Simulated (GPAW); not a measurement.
# The Se K absorption edge of TaSe₂ with and without a core hole

TaSe₂, trigonal, space group R3m (No. 160); a = 3.472 Å and c = 20.218 Å. Nearest to the absorbing atom are three Ta at 2.61 Å. The Se K edge was computed with LDA in GPAW, from dipole transitions into the empty bands. The lines are broadened by a Gaussian of 2.33 eV full width that widens to 3.5 eV at 25 eV.

Both curves are for the same site and scaled to the same mean over the first 20 eV, so a change of the whole doesn't show. Each counts energy from its own Fermi level.

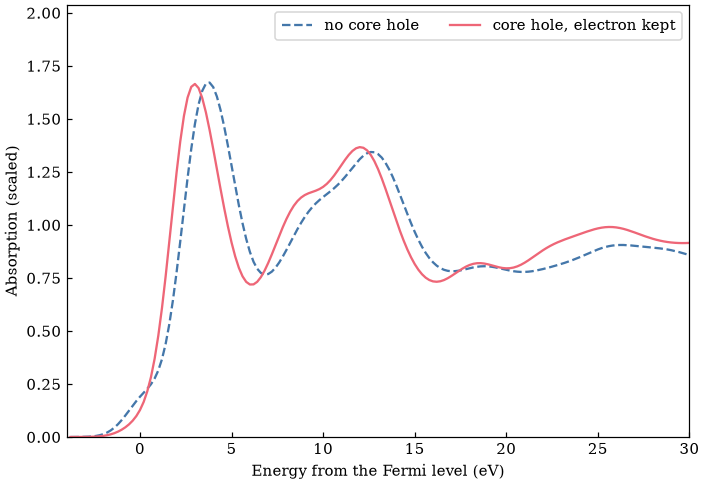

Point by point the curves differ by up to 28 % of the greatest height. A strong maximum moves from 3.7 to 3.0 eV. With holes 6.9 Å apart the shape may not be converged with the size of the cell. The crystal has two inequivalent Se sites; this is the curve of one of them, while a measurement adds them all. This is not the usual form of TaSe₂, which has the space group P6₃/mmc.

Wall times of the underlying runs (GPAW, LDA, TaSe2, cutoff 430 eV), all on 4 MPI ranks of Arm Neoverse V2, shared host:

| run | atoms | k-mesh | spectrum's k-mesh | empty bands | core hole | wall time |
| --- | --- | --- | --- | --- | --- | --- |
| SCF | 3 | 8×8×8 | – | – | – | 66 s |
| core-level spectrum | 3 | 11×11×11 | 9×9×9 | 50 | – | 5.6 min |
| core-level spectrum | 12 | 4×4×4 | 5×5×5 | 190 | XCH | 8.5 min |
